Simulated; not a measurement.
# AlAs: band edges, effective masses and transport

Aim: where do the bands of AlAs have their extrema, how heavy are electrons and holes, and what Seebeck coefficient follows?

Program: an electronic-structure code. Level of theory: DFT PBE, scalar-relativistic, plane waves, norm-conserving pseudopotentials. Results are calculated unless marked as measured.

**1. Set-up**

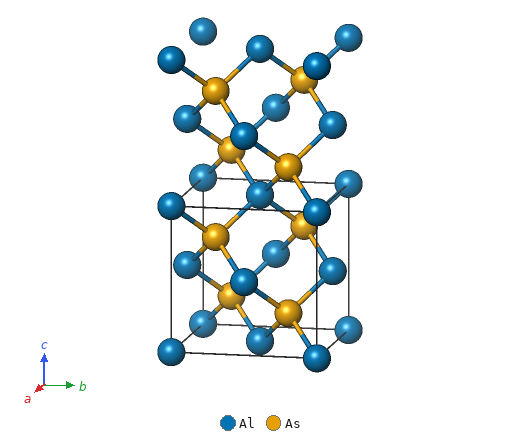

The cell as given, slightly off an axis (aluminium blue, arsenic orange). 1×1×2 cells are drawn. This picture shows the conventional cell, with its axes. Bonds to atoms that aren't drawn are left out. Some periodic images of atoms are drawn too.

Coordinates:

```cif
data_structure
_symmetry_space_group_name_H-M 'F-43m'
_symmetry_Int_Tables_number 216
_cell_length_a 5.6608
_cell_length_b 5.6608
_cell_length_c 5.6608
_cell_angle_alpha 90.000
_cell_angle_beta 90.000
_cell_angle_gamma 90.000
_cell_volume 181.40
loop_
_atom_site_label
_atom_site_type_symbol
_atom_site_symmetry_multiplicity
_atom_site_Wyckoff_symbol
_atom_site_fract_x
_atom_site_fract_y
_atom_site_fract_z
_atom_site_occupancy
Al1 Al 4 a 0.00000 0.00000 0.00000 1
As1 As 4 c 0.25000 0.25000 0.25000 1
```

**2. A first look on a coarse mesh**

A coarse mesh with broad smearing shows cheaply whether there is a gap and how far the cell is from rest. The later settings follow from it.

input.yaml reads:

```yaml
crystal:
  lattice:
    - [0.0, 2.8304, 2.8304]
    - [2.8304, 0.0, 2.8304]
    - [2.8304, 2.8304, 0.0]
  atoms:
    - { symbol: Al, position: [0.0, 0.0, 0.0] }
    - { symbol: As, position: [0.75, 0.75, 0.75] }
kpoints:
  mp_grid: { grid: [6, 6, 6] }
hamiltonian:
  xc: pbe
  pseudopotentials: { kind: nc }
scf:
  occupations: { method: gaussian, width: 0.05 }
output:
  forces: true
  stress: true
  eigenvalues: true
```

The run is started by

```console
dft run input.yaml --threads 4 --pin off --max-ram 9216MiB --backend cpu --events-out ev --progress --plain --runs-dir out
```

Numbers of over 12 decimals in the logs are rounded to 6 here.

The log of the run:

```text
Engine: dft, x86_64-unknown-linux-gnu
Pseudopotentials: kind: nc
Pseudopotential: Al, nc, valence charge 3, recommended cutoff 544.227725 eV (normal), Al.nc.paw
Pseudopotential: As, nc, valence charge 15, recommended cutoff 1142.878222 eV (normal), As.nc.paw
Functional definition: PBE
  parameter kappa = 0.804
  parameter beta = 0.066725
  exchange = pbe_x(kappa = kappa, mu = beta*pi^2/3)
  correlation = pbe_c(beta = beta)
Crystal: 2 atoms, lattice volume = 45.350 Å³
Basis set: ecut = 1142.878222 eV, 3943 PW (Γ), exchange–correlation on 90×90×90 points (8 copies of the dense FFT grid, shifted against one another)
Bands: 13, of which v1, the nominal top of the filled ones, is band 9 counted from 1 (8 counted from 0)
Symmetry: 24 space group operations
Space group: F-43m (ITA 216), of the structure as read, at distance tolerance 3.6e-5 Å
k-points: 16 of 216 (time reversal used)
Non-local potential: Al, projectors of the file, l = 0: 2, l = 1: 2, l = 2: 2
Non-local potential: As, projectors of the file, l = 0: 2, l = 1: 2, l = 2: 2
Initial density: superposition of atomic densities (chi_scale 0.1, normalization cell, long waves kept (reshape's long-wave potential 0.00 eV rms))
Initial wavefunctions: pseudopotential atomic-orbital guess
Functional: x = pbe(κ = 0.804, μ = 0.219515), c = pbe(β = 0.066725)
SCF iter   1: F=—  HF=-3054.596874 eV  |F-HF|=—  |Δ(HF+E_count)|=         —  Δρ=3.70e-2  dr2=6.54e-1  ethr=3.10e-3  ⟨swp⟩=6.3  Hψ=1400  notcnv=0
preconditioner: auto → none  [insulator: Δε(μ)=1.791 eV  Ē_g=10.089 eV  σ=0.050 eV  W_gap=1.00  n_scr=14 (ndim 8)  ℏωp=15.6 eV  f_vac=0.000  D(μ)=0.00/eV (n_scr^D=0)  ε∞_Penn≈3.4]
SCF iter   2: F=—  HF=-3054.473663 eV  |F-HF|=—  |Δ(HF+E_count)|=   1.23e-1  Δρ=1.67e-2  dr2=9.61e-2  ethr=3.10e-3  ⟨swp⟩=2.1  Hψ=398  notcnv=0
SCF iter   3: F=—  HF=-3054.466748 eV  |F-HF|=—  |Δ(HF+E_count)|=   6.91e-3  Δρ=4.17e-3  dr2=7.28e-3  ethr=5.34e-4  ⟨swp⟩=3.0  Hψ=413  notcnv=0
SCF iter   4: F=—  HF=-3054.465685 eV  |F-HF|=—  |Δ(HF+E_count)|=   1.06e-3  Δρ=9.04e-4  dr2=1.13e-4  ethr=4.04e-5  ⟨swp⟩=2.0  Hψ=266  notcnv=0
SCF iter   5: F=—  HF=-3054.465730 eV  |F-HF|=—  |Δ(HF+E_count)|=   4.41e-5  Δρ=7.16e-5  dr2=1.54e-6  ethr=6.27e-7  ⟨swp⟩=3.0  Hψ=371  notcnv=0
SCF iter   6: F=—  HF=-3054.465658 eV  |F-HF|=—  |Δ(HF+E_count)|=   7.18e-5  Δρ=1.08e-5  dr2=3.93e-8  ethr=5.56e-10  ⟨swp⟩=8.6  Hψ=1227  notcnv=0
SCF iter   7: F=-3054.465658 eV  HF=-3054.465658 eV  |F-HF|=3.98e-10  |Δ(HF+E_count)|=   2.13e-8  Δρ=1.57e-6  dr2=5.88e-10  ethr=2.18e-10  ⟨swp⟩=3.0  Hψ=730  notcnv=0
SCF 1 converged in 7 iterations: F = -3054.465658 eV  dr2 = 5.88e-10
SCF converged after 7 iterations
Free energy (F): -3054.465658 eV
Harris-Foulkes:  -3054.465658 eV  (|F-HF|=3.98e-10)
Internal energy: -3054.465658 eV  (E = F + TS)
E sigma→0 (E₀):  -3054.465658 eV
Fermi energy:    7.222514 eV
--- Per-component energies (eV) ---
  E_band       = -264.754841
  E_kinetic    = 2095.700888
  E_local      = -2812.404507  (includes V_loc(G=0)·N_el)
  E_nonlocal   = -1119.828425
  E_hartree    = 1019.372174
  E_xc         = -780.969729
  E_vxc        = -466.967451  (∫ρ·V_xc dr)
  E_ewald      = -1456.336059
  E_smearing   = -0.000000  (= −TS)
  E_closure    = -0.000000  (closes the sum)
  Σ components = -3054.465658   (vs F -3054.465658, Δ=0.00e0)
--- Forces (eV/Å), atoms counted from 1 ---
  atom   1  Al    -0.00000000     0.00000000     0.00000000
  atom   2  As     0.00000000    -0.00000000    -0.00000000
  max |Σ_I F_I| component: 7.40e-17 eV/Å
--- Stress (GPa, compression-positive) ---
        2.611115      -0.000000       0.000000
        0.000000       2.611115       0.000000
        0.000000       0.000000       2.611115
  P = ⅓ Tr σ = 2.6111 GPa (26.111 kbar)
--- Band table (eV; the first three rows and the last of 16) ---
  k-point 0: bands = [... 5 lower, -5.3660, 6.5028, 6.5028, 6.5028, 8.5458, 10.7979, 10.7979, 10.7979]
  k-point 1: bands = [... 5 lower, -5.0981, 4.4066, 6.2402, 6.2402, 9.3230, 11.2341, 11.2341, 11.6980]
  k-point 2: bands = [... 5 lower, -4.4202, 2.0132, 5.8403, 5.8403, 8.8688, 11.3731, 11.3731, 14.0024]
  k-point 15: bands = [... 5 lower, -3.3759, 1.3123, 3.5715, 3.8180, 9.6777, 10.6232, 13.6309, 14.3417]
```

The job ended after 11 s (4 threads of Intel Xeon at 2.50GHz (Skylake/Cascade Lake), shared host; peak memory 0.34 GiB; 8.8 s of CPU time).

Reading the cycles: dr2 is the Hartree energy of the density residual (eV), the measure of convergence; HF is the Harris–Foulkes estimate of the energy, which meets the free energy F at convergence.

Numbers from this step:

```yaml
free_energy: -3054.4657 eV
pressure: 2.611 GPa
energy_per_atom: -1527.2328 eV
volume_per_atom: 22.67 Å³/atom
vbm_k: 0, 0, 0
cbm_k: 0, -0.5, -0.5
gap_on_the_ground_state_mesh: 1.439 eV
direct_gap_on_the_ground_state_mesh: 2.043 eV
```

The cell starts compressed (2.6 GPa), and the mesh shows a gap of 1.44 eV.

**3. The cell as tabulated**

The cell keeps its given size, so that the results do not carry the functional's error in volume. Symmetry or small forces leave the ions in place.

input.yaml, the sections that differ from step 2:

```yaml
kpoints:
  mp_grid: { grid: [8, 8, 8] }
scf:
  occupations: { method: gaussian, width: 0.02 }
output:
  forces: true
  stress: true
  eigenvalues: true
  populations: true
# crystal, hamiltonian: as in step 2
```

The log of the run:

```text
[...]
Crystal: 2 atoms, lattice volume = 45.350 Å³
Basis set: ecut = 1142.878222 eV, 3943 PW (Γ), exchange–correlation on 90×90×90 points (8 copies of the dense FFT grid, shifted against one another)
Bands: 13, of which v1, the nominal top of the filled ones, is band 9 counted from 1 (8 counted from 0)
Symmetry: 24 space group operations
[...]
k-points: 29 of 512 (time reversal used)
[...]
SCF iter   1: F=—  HF=-3054.605087 eV  |F-HF|=—  |Δ(HF+E_count)|=         —  Δρ=3.68e-2  dr2=6.45e-1  ethr=3.10e-3  ⟨swp⟩=6.1  Hψ=2534  notcnv=0
[...]
SCF iter   7: F=-3054.476113 eV  HF=-3054.476113 eV  |F-HF|=1.68e-10  |Δ(HF+E_count)|=   2.26e-8  Δρ=1.37e-6  dr2=5.01e-10  ethr=2.09e-10  ⟨swp⟩=2.9  Hψ=1308  notcnv=0
SCF 1 converged in 7 iterations: F = -3054.476113 eV  dr2 = 5.01e-10
SCF converged after 7 iterations
Free energy (F): -3054.476113 eV
[...]
Internal energy: -3054.476113 eV  (E = F + TS)
E sigma→0 (E₀):  -3054.476113 eV
Fermi energy:    7.218982 eV
[...]
--- Stress (GPa, compression-positive) ---
        2.593903      -0.000000      -0.000000
       -0.000000       2.593903       0.000000
        0.000000       0.000000       2.593903
  P = ⅓ Tr σ = 2.5939 GPa (25.939 kbar)
--- Band table (eV; the first three rows and the last of 29) ---
  k-point 0: bands = [... 5 lower, -5.3711, 6.4977, 6.4977, 6.4977, 8.5416, 10.7964, 10.7964, 10.7964]
  k-point 1: bands = [... 5 lower, -5.2184, 5.0714, 6.3370, 6.3370, 9.2892, 11.0783, 11.0783, 11.1998]
  k-point 2: bands = [... 5 lower, -4.7948, 3.1145, 6.0198, 6.0198, 9.1133, 11.4202, 11.4202, 12.9489]
  k-point 28: bands = [... 5 lower, -3.3746, 1.4139, 3.3261, 3.6799, 10.8305, 12.1437, 12.2088, 12.5692]
--- Löwdin populations: 2 sites ---
  site symbol       q [e]
     0     Al      2.6730
     1     As     15.2736
  spilling = 0.002962 (of n_electrons = 18.000000)
```

Run time: 13 s. Hardware: 4 threads; peak memory 0.4 GiB.

This step gave:

```
free energy                         : -3054.4761 eV
pressure                            : 2.594 GPa
energy per atom                     : -1527.2381 eV
gap on the ground-state mesh        : 1.443 eV
direct gap on the ground-state mesh : 2.044 eV
```

The value for the gap on the ground-state mesh stays at 1.44 eV, as in step 2 (changed since: k-mesh 8×8×8 and smearing width 0.02 eV).

**4. Bands over the whole zone**

A mesh of 16×16×16 points at fixed density shows where the extrema lie and feeds the interpolation.

input.yaml, the sections that differ from step 3:

```yaml
kpoints:
  mp_grid: { grid: [8, 8, 8] }
  band_path:
    path:
      - [[0.0, 0.0, 0.0], [-0.5, -0.5, 0.0], [-0.375, -0.375, 0.25]]
      - [[-0.375, 0.0, 0.375], [0.0, 0.0, 0.0], [0.0, 0.0, 0.5], [-0.5, -0.25, 0.25], [-0.5, -0.5, 0.0]]
    npoints: 8
scf:
  occupations: { method: gaussian, width: 0.01 }
  n_extra_bands: 8
output:
  eigenvalues: true
  boltztrap: { nscf_kmesh: [16, 16, 16] }
checkpoint:
  read: start.run
  write: ck
  compress: false
  write_wavefunctions: false
  write_every: 100000
# crystal, hamiltonian: as in step 3
```

The log of the run:

```text
Warning: checkpoint.read: basis.xc_grid differs: saved 2, current 1 (points along each axis for each point of the dense box; where the key is left out runs that use forces, runs that use the stress, dielectric runs by a finite field, finite-displacement phonons, runs of phonons.displacement_patterns under a GGA or a meta-GGA, phonons by method: dfpt, dielectric runs by the response, runs on support functions, runs on [...]
[...]
Crystal: 2 atoms, lattice volume = 45.350 Å³
Basis set: ecut = 1142.878222 eV, 3943 PW (Γ)
Bands: 17, of which v1, the nominal top of the filled ones, is band 9 counted from 1 (8 counted from 0)
Symmetry: 24 space group operations
[...]
k-points: 29 of 512 (time reversal used)
[...]
iter 1 solved again at ethr=1.28e-7 eV; its pass at ethr=3.10e-3 eV (dr2=2.30e-5 eV) is discarded
SCF iter   1: F=—  HF=-3054.476110 eV  |F-HF|=—  |Δ(HF+E_count)|=         —  Δρ=1.87e-6  dr2=7.25e-10  ethr=1.28e-7  ⟨swp⟩=3.7  Hψ=4821  notcnv=0
eigensolver tolerance schedule: the retry pair's looser diagonalisation over-reported the residual by 31711.28 of it (diagonalisation noise at an unbounded share of the residual, at the tolerance the schedule requests for it); recorded, not acted on — ethr = c·dr2/N_el stays at c = 1.0e-1
[...]
SCF iter   2: F=-3054.476110 eV  HF=-3054.476110 eV  |F-HF|=1.06e-10  |Δ(HF+E_count)|=   1.26e-8  Δρ=6.00e-7  dr2=7.64e-11  ethr=4.03e-12  ⟨swp⟩=5.5  Hψ=2086  notcnv=0
SCF 1 converged in 2 iterations: F = -3054.476110 eV  dr2 = 7.64e-11
NSCF: frozen V_eff on 50 k-points
[...]
SCF converged after 2 iterations
Free energy (F): -3054.476110 eV
[...]
Internal energy: -3054.476110 eV  (E = F + TS)
E sigma→0 (E₀):  -3054.476110 eV
Fermi energy:    7.218983 eV
[...]
--- Band table (eV; the first three rows and the last of 29) ---
  k-point 0: bands = [... 5 lower, -5.3711, 6.4977, 6.4977, 6.4977, 8.5416, 10.7964, 10.7964, 10.7964, ... 4 higher]
  k-point 1: bands = [... 5 lower, -5.2184, 5.0714, 6.3370, 6.3370, 9.2892, 11.0783, 11.0783, 11.1998, ... 4 higher]
  k-point 2: bands = [... 5 lower, -4.7948, 3.1145, 6.0198, 6.0198, 9.1133, 11.4202, 11.4202, 12.9489, ... 4 higher]
  k-point 28: bands = [... 5 lower, -3.3746, 1.4139, 3.3261, 3.6799, 10.8305, 12.1437, 12.2088, 12.5692, ... 4 higher]
```

The job ended after 28 s (4 threads; peak memory 0.51 GiB; 60 s of CPU time).

Electronic bands along the path, in eV, zero at the Fermi level of the run; v1 is the highest filled band, c1 the lowest empty one:

```
    point     v3     v2     v1    c1    c2    c3    c4
        Γ  -0.72  -0.72  -0.72  1.32  3.58  3.58  3.58
        X  -6.15  -2.89  -2.89  0.72  1.58  9.61  9.61
        U  -5.89  -4.13  -2.52  1.52  4.26  7.46  7.61
jump to K  -5.89  -4.13  -2.52  1.52  4.26  7.46  7.61
        Γ  -0.72  -0.72  -0.72  1.32  3.58  3.58  3.58
        L  -6.29  -1.54  -1.54  1.42  3.97  3.97  7.04
        W  -5.80  -3.89  -3.54  3.61  4.92  4.99  5.35
        X  -6.15  -2.89  -2.89  0.72  1.58  9.61  9.61
```

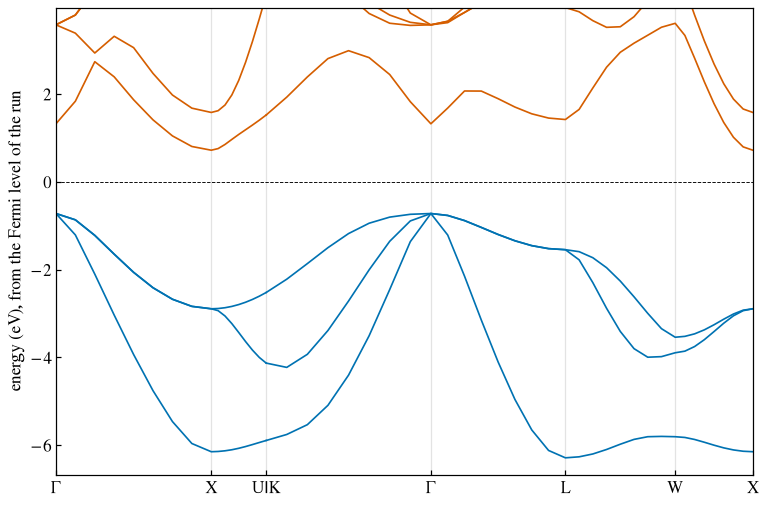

Electronic bands along the path; lines of filled and empty bands in two colours.

On this path the gap is indirect, 1.44 eV, with the valence top at Γ and the conduction bottom at X. The least direct gap is 2.04 eV.

**5. Effective masses**

Central differences along 13 directions give the curvature at each extremum. Two step lengths are used, which the caption names.

input.yaml, the sections that differ from step 4:

```yaml
kpoints:
  mp_grid: { grid: [8, 8, 8] }
output:
  eigenvalues: true
  eigenstates:
    kpoints:
      - [0.0, -0.5, -0.5]
      - [0.0, -0.496396223, -0.496396223]
      - [0.003603777, -0.5, -0.496396223]
      - [0.003603777, -0.496396223, -0.5]
      - [0.002548255, -0.497451745, -0.494903489]
      - [-0.002548255, -0.497451745, -0.5]
      - [0.002548255, -0.494903489, -0.497451745]
      - [-0.002548255, -0.5, -0.497451745]
      [... 204 more points cut here ...]
# crystal, hamiltonian, scf, checkpoint: as in step 4
```

The log of the run:

```text
[...]
Crystal: 2 atoms, lattice volume = 45.350 Å³
Basis set: ecut = 1142.878222 eV, 3943 PW (Γ)
Bands: 17, of which v1, the nominal top of the filled ones, is band 9 counted from 1 (8 counted from 0)
Symmetry: 24 space group operations
[...]
k-points: 29 of 512 (time reversal used)
[...]
SCF iter   2: F=-3054.476110 eV  HF=-3054.476110 eV  |F-HF|=1.06e-10  |Δ(HF+E_count)|=   1.26e-8  Δρ=6.00e-7  dr2=7.64e-11  ethr=4.03e-12  ⟨swp⟩=5.5  Hψ=2086  notcnv=0
SCF 1 converged in 2 iterations: F = -3054.476110 eV  dr2 = 7.64e-11
[...]
SCF converged after 2 iterations
Free energy (F): -3054.476110 eV
[...]
Internal energy: -3054.476110 eV  (E = F + TS)
E sigma→0 (E₀):  -3054.476110 eV
Fermi energy:    7.218983 eV
[...]
--- Band table (eV; the first three rows and the last of 29) ---
  k-point 0: bands = [... 5 lower, -5.3711, 6.4977, 6.4977, 6.4977, 8.5416, 10.7964, 10.7964, 10.7964, ... 4 higher]
  k-point 1: bands = [... 5 lower, -5.2184, 5.0714, 6.3370, 6.3370, 9.2892, 11.0783, 11.0783, 11.1998, ... 4 higher]
  k-point 2: bands = [... 5 lower, -4.7948, 3.1145, 6.0198, 6.0198, 9.1133, 11.4202, 11.4202, 12.9489, ... 4 higher]
  k-point 28: bands = [... 5 lower, -3.3746, 1.4139, 3.3261, 3.6799, 10.8305, 12.1437, 12.2088, 12.5692, ... 4 higher]
```

The job ended after 36 s (4 threads; peak memory 0.6 GiB; 72 s of CPU time).

This step gave:

```yaml
gap: 1.443 eV
least_direct_gap_at_the_extrema: 2.044 eV
```

Principal masses from central differences at 0.008 and 0.03 1/Å; none where several bands meet, where no mass tensor could be fitted or where the gap at the point is too small for a parabola. Band extrema:

```
      band  point  k1    k2    k3  valleys in the zone  degeneracy  E - E_VBM (eV)  direct gap there (eV)  m1 (m_e)  m2 (m_e)  m3 (m_e)  DOS mass of one valley (m_e)  conductivity mass (m_e)  non-parabolicity (1/eV)
conduction      X   0  -0.5  -0.5                    3           1           1.443                  3.612     0.238     0.238     0.855                         0.365                    0.314                        -
conduction      Γ   0     0     0                    1           1           2.044                  2.044     0.113     0.113     0.113                         0.113                    0.113                     0.63
conduction      L   0     0  -0.5                    4           1           2.142                  2.965     0.143     0.143      1.66                         0.325                    0.206                        -
   valence      Γ   0     0     0                    1           3               0                  2.044         -         -         -                             -                        -                        -
```

Cartesian directions of the cell. Directional masses, by row:

```
      band  point  branch from the edge  offset from the edge (eV)  m along 100 (m_e)  m along 010 (m_e)  m along 001 (m_e)  m along 110 (m_e)  m along 101 (m_e)  m along 011 (m_e)  m along 111 (m_e)
conduction      X                     1                          0              0.855              0.238              0.238              0.372              0.372              0.238              0.314
conduction      Γ                     1                          0              0.113              0.113              0.113              0.113              0.113              0.113              0.113
conduction      L                     1                          0              0.206              0.206              0.206              0.367              0.143              0.143               0.16
   valence      Γ                     1                          0               0.48               0.48               0.48                5.1                5.1                5.1               1.21
   valence      Γ                     2                          0               0.48               0.48               0.48               0.48               0.48               0.48               1.21
   valence      Γ                     3                          0              0.119              0.119              0.119             0.0972             0.0972             0.0972             0.0916
```

Band alignment, in eV, zero at the valence-band maximum:

```
              energy (eV)
conduction X         1.44
conduction Γ         2.04
conduction L         2.14
   valence Γ         0.00
   valence Γ         0.00
   valence Γ         0.00
```

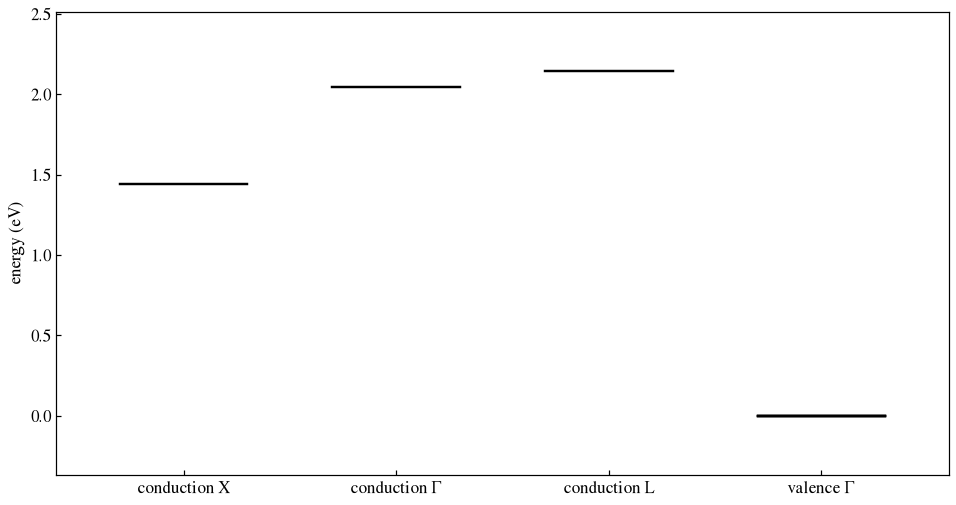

Band alignment.

The refined gap is 1.443 eV, within a few meV of the value on the ground-state mesh. The valence top is threefold here, which spin–orbit coupling would split.

(Continued in part 2 of 2.)

[Launcher and loader lines and one remark on files are left out of these logs.]

[Logs are printed without paths, hosts, clocks, repeated set-up lines and the standing remarks that a program may print on its own settings, such as how far it seeks lower states.]

[Hosts, paths, dates, database ids (printed as entryN), source tags and the programs' standing remarks are cut or masked in the printed files.]
